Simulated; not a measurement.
**Molecular dynamics of NiSi3**

NiSi3, computed with RKS revPBE/6-31G*.

The geometry comes from this level: r2SCAN-D4/def2-SVP. Figures and captions count atoms from 1; the log counts them from 0 in places.

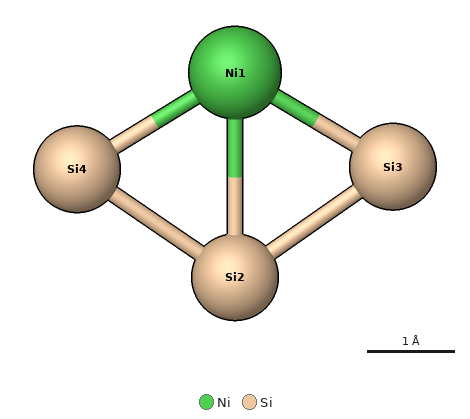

Figure 1. The input geometry (ball-and-stick view, seen on its broad side; atoms are numbered from 1 in the order of the input). Sticks mark near contacts.

The input:
```yaml
crystal:
  periodic: [false, false, false]
  atoms:
    - {symbol: Ni, position_ang: [0.696230, -0.713274, -0.568407]}
    - {symbol: Si, position_ang: [-0.745058, 0.763248, 0.608178]}
    - {symbol: Si, position_ang: [-0.827878, -1.455195, 0.730871]}
    - {symbol: Si, position_ang: [0.876706, 1.405221, -0.770642]}
basis:
  gaussian: {orbitals: "6-31G*"}
hamiltonian: {xc: {name: revPBE}}
md: {timestep: 0.5 fs, n_steps: 15, ensemble: nve, temperature: 700, initial_velocities: maxwell_boltzmann, seed: 669}
scf: {omitted_lower_state_checks: [starts]}
```

Machine: 4 threads of Intel Xeon, 31 GiB of memory available, shared host.

Launch command:
```bash
dft run in.yaml --threads 4 --pin off --events-out ev --progress --plain --max-ram 3916MiB
```

Output:
```
Functional definition: revPBE
  name "revPBE"
  cite "Zhang & Yang, Phys. Rev. Lett. 80, 890 (1998) doi:10.1103/PhysRevLett.80.890"
  cite "Perdew, Burke & Ernzerhof, Phys. Rev. Lett. 77, 3865 (1996) doi:10.1103/PhysRevLett.77.3865"
  parameter kappa = 1.245
  parameter beta = 0.06672455060314922
  exchange = pbe_x(kappa = kappa, mu = beta*pi^2/3)
  correlation = pbe_c(beta = beta)
these checks for a lower state are left out or cut short: starts
957 factors; their error is unknown
mean field evaluation 1: about -64648.9523 eV, gradient 8.1e1 eV
mean field evaluation 2: about -63884.1045 eV, gradient 3.6e2 eV
mean field evaluation 4: about -64605.2389 eV, gradient 1.5e2 eV
mean field evaluation 8: about -64659.8881 eV, gradient 2.4e-2 eV
mean field -64659.75302625 eV, -2376.2020957599 hartree, gradient 1.7e-5 eV, S^2 0.000000; 0 other end points of the search recorded, 0 dependent functions left out
the calculation of the forces begins
reference -64659.75306517 eV, -2376.2020971902 hartree; 35, 35 occupied and 58, 58 virtual orbitals, 957 factors
md step     0: t =     0.00 fs  T =   700.0 K  F+E_penalty+E_count = -64659.75302625 eV  E_kin = 0.180964 eV  conserved = -64659.57206225 eV  (54 SCF iters)
these checks for a lower state are left out or cut short: starts, cluster_reference, orbital_swaps, neighbouring_geometries, increment
957 factors; their error is unknown
mean field evaluation 16: about -64659.8863 eV, gradient 6.9e-4 eV
mean field -64659.75142856 eV, -2376.2020370458 hartree, gradient 1.2e-5 eV, S^2 0.000000; 0 other end points of the search recorded, 0 dependent functions left out
[... from here on the field's lines of each further geometry are left out, up to the last ...]
md step     1: t =     0.50 fs  T =   693.8 K  F+E_penalty+E_count = -64659.75142856 eV  E_kin = 0.179367 eV  conserved = -64659.57206177 eV  (34 SCF iters)
md step     2: t =     1.00 fs  T =   686.1 K  F+E_penalty+E_count = -64659.74944124 eV  E_kin = 0.177380 eV  conserved = -64659.57206112 eV  (34 SCF iters)
md step     3: t =     1.50 fs  T =   677.0 K  F+E_penalty+E_count = -64659.74707546 eV  E_kin = 0.175015 eV  conserved = -64659.57206030 eV  (34 SCF iters)
md step     4: t =     2.00 fs  T =   666.4 K  F+E_penalty+E_count = -64659.74434504 eV  E_kin = 0.172286 eV  conserved = -64659.57205932 eV  (34 SCF iters)
md step     5: t =     2.50 fs  T =   654.5 K  F+E_penalty+E_count = -64659.74126652 eV  E_kin = 0.169208 eV  conserved = -64659.57205815 eV  (34 SCF iters)
md step     6: t =     3.00 fs  T =   641.4 K  F+E_penalty+E_count = -64659.73785939 eV  E_kin = 0.165802 eV  conserved = -64659.57205703 eV  (35 SCF iters)
md step     7: t =     3.50 fs  T =   627.0 K  F+E_penalty+E_count = -64659.73414502 eV  E_kin = 0.162090 eV  conserved = -64659.57205545 eV  (34 SCF iters)
md step     8: t =     4.00 fs  T =   611.5 K  F+E_penalty+E_count = -64659.73014825 eV  E_kin = 0.158094 eV  conserved = -64659.57205384 eV  (35 SCF iters)
md step     9: t =     4.50 fs  T =   595.1 K  F+E_penalty+E_count = -64659.72589574 eV  E_kin = 0.153844 eV  conserved = -64659.57205202 eV  (35 SCF iters)
md step    10: t =     5.00 fs  T =   577.8 K  F+E_penalty+E_count = -64659.72141677 eV  E_kin = 0.149367 eV  conserved = -64659.57205016 eV  (35 SCF iters)
md step    11: t =     5.50 fs  T =   559.7 K  F+E_penalty+E_count = -64659.71674237 eV  E_kin = 0.144694 eV  conserved = -64659.57204815 eV  (35 SCF iters)
md step    12: t =     6.00 fs  T =   541.0 K  F+E_penalty+E_count = -64659.71190556 eV  E_kin = 0.139860 eV  conserved = -64659.57204600 eV  (35 SCF iters)
md step    13: t =     6.50 fs  T =   521.8 K  F+E_penalty+E_count = -64659.70694054 eV  E_kin = 0.134897 eV  conserved = -64659.57204339 eV  (35 SCF iters)
md step    14: t =     7.00 fs  T =   502.3 K  F+E_penalty+E_count = -64659.70188329 eV  E_kin = 0.129843 eV  conserved = -64659.57204047 eV  (35 SCF iters)
the calculation of the forces begins
reference -64659.69681025 eV, -2376.2000298599 hartree; 35, 35 occupied and 58, 58 virtual orbitals, 957 factors
these checks for a lower state are left out or cut short: starts
957 factors; their error is unknown
mean field -64659.69677135 eV, -2376.2000284306 hartree, gradient 1.0e-5 eV, S^2 0.000000; 0 other end points of the search recorded, 0 dependent functions left out
the calculation of the forces begins
reference -64659.69681025 eV, -2376.2000298599 hartree; 35, 35 occupied and 58, 58 virtual orbitals, 957 factors
md step    15: t =     7.50 fs  T =   482.5 K  F+E_penalty+E_count = -64659.69677135 eV  E_kin = 0.124733 eV  conserved = -64659.57203804 eV  (14 SCF iters)
```

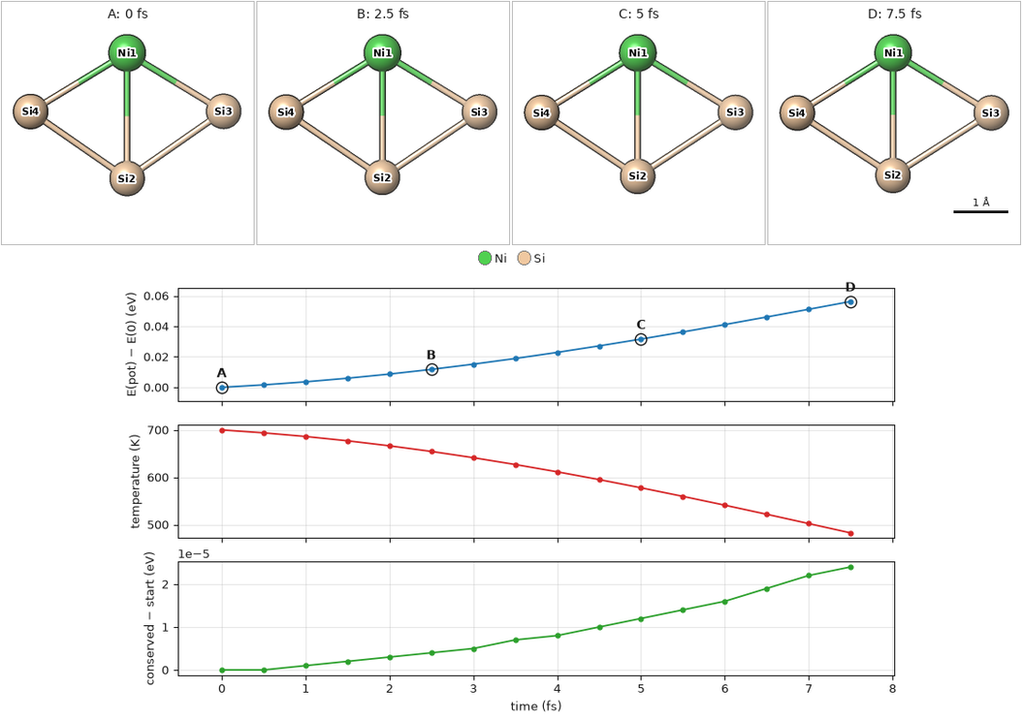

Figure 2. Frames of the molecular dynamics (ball-and-stick, seen on its broad side) above the curves, on which the letters mark them. The trajectory kept here has 16 frames over 7.5 fs. The temperature starts at 700 K, ranges from 482 to 700 K and averages 549 K over the second half. The potential energy ends 0.056 eV above its first value. The conserved quantity stays within 2.4e-05 eV. After an unweighted best fit of the last frame on the first, the root-mean-square displacement is 0.04 Å.

```
Total energy: -64659.69681025 eV, -2376.2000298599 hartree
Atom 0 at     0.695621    -0.706671    -0.574450 Å, force    -0.473884     0.157276     0.426116 eV/Å
Atom 1 at    -0.710142     0.735336     0.567764 Å, force    -0.725445     0.124692     0.610616 eV/Å
Atom 2 at    -0.849694    -1.455150     0.761752 Å, force     0.371811    -0.383706    -0.325472 eV/Å
Atom 3 at     0.864878     1.419289    -0.748480 Å, force     0.827518     0.101738    -0.711260 eV/Å
Dipole moment:     0.241078    -0.249181    -0.194470 e Å
Checks for a lower state left out: starts
```

Trajectory as extended XYZ (Å, eV, eV/Å), 16 frames, from step=0 to step=15:
```
4
Properties=species:S:1:pos:R:3:forces:R:3 step=0 time_fs=0.0 energy=-64659.75303 temperature=700.0
Ni    0.6962   -0.7133   -0.5684   -0.3389   0.3472   0.2767
Si   -0.7451    0.7632    0.6082   -0.0252   0.0258   0.0206
Si   -0.8279   -1.4552    0.7309    0.1370  -0.2620  -0.1090
Si    0.8767    1.4052   -0.7706    0.2270  -0.1110  -0.1883
4
Properties=species:S:1:pos:R:3:forces:R:3 step=1 time_fs=0.5 energy=-64659.75143 temperature=693.8
Ni    0.6963   -0.7129   -0.5689   -0.3535   0.3359   0.2913
Si   -0.7426    0.7613    0.6053   -0.0718   0.0352   0.0606
Si   -0.8295   -1.4550    0.7330    0.1565  -0.2727  -0.1266
Si    0.8756    1.4062   -0.7689    0.2689  -0.0984  -0.2252
4
Properties=species:S:1:pos:R:3:forces:R:3 step=2 time_fs=1.0 energy=-64659.74944 temperature=686.1
Ni    0.6964   -0.7125   -0.5694   -0.3674   0.3243   0.3052
Si   -0.7401    0.7594    0.6025   -0.1190   0.0440   0.1009
Si   -0.8311   -1.4548    0.7352    0.1754  -0.2830  -0.1438
Si    0.8746    1.4071   -0.7672    0.3110  -0.0853  -0.2623
4
Properties=species:S:1:pos:R:3:forces:R:3 step=3 time_fs=1.5 energy=-64659.74707 temperature=677.0
Ni    0.6964   -0.7122   -0.5699   -0.3806   0.3124   0.3184
Si   -0.7376    0.7576    0.5997   -0.1667   0.0524   0.1415
Si   -0.8326   -1.4547    0.7374    0.1938  -0.2931  -0.1604
Si    0.8736    1.4081   -0.7656    0.3534  -0.0717  -0.2995
4
Properties=species:S:1:pos:R:3:forces:R:3 step=4 time_fs=2.0 energy=-64659.74434 temperature=666.4
Ni    0.6964   -0.7118   -0.5703   -0.3929   0.3003   0.3311
Si   -0.7351    0.7557    0.5969   -0.2146   0.0602   0.1823
Si   -0.8342   -1.4546    0.7395    0.2117  -0.3029  -0.1767
Si    0.8726    1.4090   -0.7639    0.3958  -0.0576  -0.3367
4
Properties=species:S:1:pos:R:3:forces:R:3 step=5 time_fs=2.5 energy=-64659.74127 temperature=654.5
Ni    0.6965   -0.7113   -0.5708   -0.4043   0.2879   0.3431
Si   -0.7327    0.7538    0.5941   -0.2628   0.0675   0.2232
Si   -0.8357   -1.4545    0.7416    0.2290  -0.3123  -0.1925
Si    0.8717    1.4099   -0.7623    0.4382  -0.0431  -0.3738
4
Properties=species:S:1:pos:R:3:forces:R:3 step=6 time_fs=3.0 energy=-64659.73786 temperature=641.4
Ni    0.6965   -0.7109   -0.5712   -0.4150   0.2753   0.3544
Si   -0.7303    0.7519    0.5913   -0.3111   0.0744   0.2640
Si   -0.8372   -1.4544    0.7437    0.2457  -0.3213  -0.2078
Si    0.8708    1.4109   -0.7607    0.4804  -0.0284  -0.4106
4
Properties=species:S:1:pos:R:3:forces:R:3 step=7 time_fs=3.5 energy=-64659.73415 temperature=627.0
Ni    0.6964   -0.7105   -0.5716   -0.4249   0.2625   0.3650
Si   -0.7279    0.7500    0.5886   -0.3593   0.0810   0.3047
Si   -0.8387   -1.4544    0.7458    0.2619  -0.3300  -0.2226
Si    0.8699    1.4118   -0.7592    0.5223  -0.0135  -0.4471
4
Properties=species:S:1:pos:R:3:forces:R:3 step=8 time_fs=4.0 energy=-64659.73015 temperature=611.5
Ni    0.6964   -0.7100   -0.5721   -0.4339   0.2496   0.3750
Si   -0.7255    0.7482    0.5858   -0.4073   0.0871   0.3452
Si   -0.8402   -1.4544    0.7479    0.2775  -0.3382  -0.2370
Si    0.8691    1.4127   -0.7577    0.5637   0.0015  -0.4832
4
Properties=species:S:1:pos:R:3:forces:R:3 step=9 time_fs=4.5 energy=-64659.72590 temperature=595.1
Ni    0.6963   -0.7096   -0.5724   -0.4420   0.2365   0.3843
Si   -0.7232    0.7463    0.5831   -0.4550   0.0929   0.3853
Si   -0.8416   -1.4544    0.7499    0.2926  -0.3460  -0.2510
Si    0.8683    1.4137   -0.7562    0.6045   0.0166  -0.5186
4
Properties=species:S:1:pos:R:3:forces:R:3 step=10 time_fs=5.0 energy=-64659.72142 temperature=577.8
Ni    0.6963   -0.7091   -0.5728   -0.4494   0.2234   0.3930
Si   -0.7209    0.7445    0.5805   -0.5022   0.0985   0.4248
Si   -0.8430   -1.4544    0.7520    0.3071  -0.3534  -0.2645
Si    0.8676    1.4146   -0.7548    0.6445   0.0316  -0.5533
4
Properties=species:S:1:pos:R:3:forces:R:3 step=11 time_fs=5.5 energy=-64659.71674 temperature=559.7
Ni    0.6962   -0.7086   -0.5732   -0.4559   0.2102   0.4009
Si   -0.7186    0.7426    0.5778   -0.5488   0.1039   0.4638
Si   -0.8444   -1.4545    0.7540    0.3211  -0.3604  -0.2776
Si    0.8669    1.4155   -0.7534    0.6836   0.0464  -0.5871
4
Properties=species:S:1:pos:R:3:forces:R:3 step=12 time_fs=6.0 energy=-64659.71191 temperature=541.0
Ni    0.6961   -0.7082   -0.5735   -0.4616   0.1969   0.4082
Si   -0.7164    0.7408    0.5753   -0.5946   0.1091   0.5019
Si   -0.8458   -1.4546    0.7560    0.3346  -0.3669  -0.2902
Si    0.8663    1.4164   -0.7521    0.7216   0.0609  -0.6200
4
Properties=species:S:1:pos:R:3:forces:R:3 step=13 time_fs=6.5 energy=-64659.70694 temperature=521.8
Ni    0.6959   -0.7077   -0.5738   -0.4665   0.1837   0.4148
Si   -0.7143    0.7390    0.5727   -0.6394   0.1143   0.5392
Si   -0.8471   -1.4548    0.7579    0.3475  -0.3730  -0.3024
Si    0.8658    1.4174   -0.7508    0.7584   0.0750  -0.6517
4
Properties=species:S:1:pos:R:3:forces:R:3 step=14 time_fs=7.0 energy=-64659.70188 temperature=502.3
Ni    0.6958   -0.7072   -0.5742   -0.4706   0.1704   0.4208
Si   -0.7122    0.7371    0.5702   -0.6831   0.1195   0.5755
Si   -0.8484   -1.4549    0.7598    0.3599  -0.3786  -0.3141
Si    0.8653    1.4183   -0.7496    0.7937   0.0887  -0.6822
4
Properties=species:S:1:pos:R:3:forces:R:3 step=15 time_fs=7.5 energy=-64659.69677 temperature=482.5
Ni    0.6956   -0.7067   -0.5745   -0.4739   0.1573   0.4261
Si   -0.7101    0.7353    0.5678   -0.7254   0.1247   0.6106
Si   -0.8497   -1.4551    0.7618    0.3718  -0.3837  -0.3255
Si    0.8649    1.4193   -0.7485    0.8275   0.1017  -0.7113
```

Key numbers:

- outcome: finished
- mean temperature over the second half: 549 K
- trajectory: 15 steps, 7.5 fs
- ensemble: nve
- temperature in the input: 700 K
- time step: 0.5 fs
- potential energy (last step): −64659.6968 eV
- SCF solution under orbital rotations (last step): stable
- largest force (length of the vector) (last step): 1.096 eV/Å
- dipole moment (last step): 1.91 D
- wall time: 12 s (CPU time 41 s)
- peak memory: 0.34 GiB

Remarks:

So short a trajectory is not equilibrated.
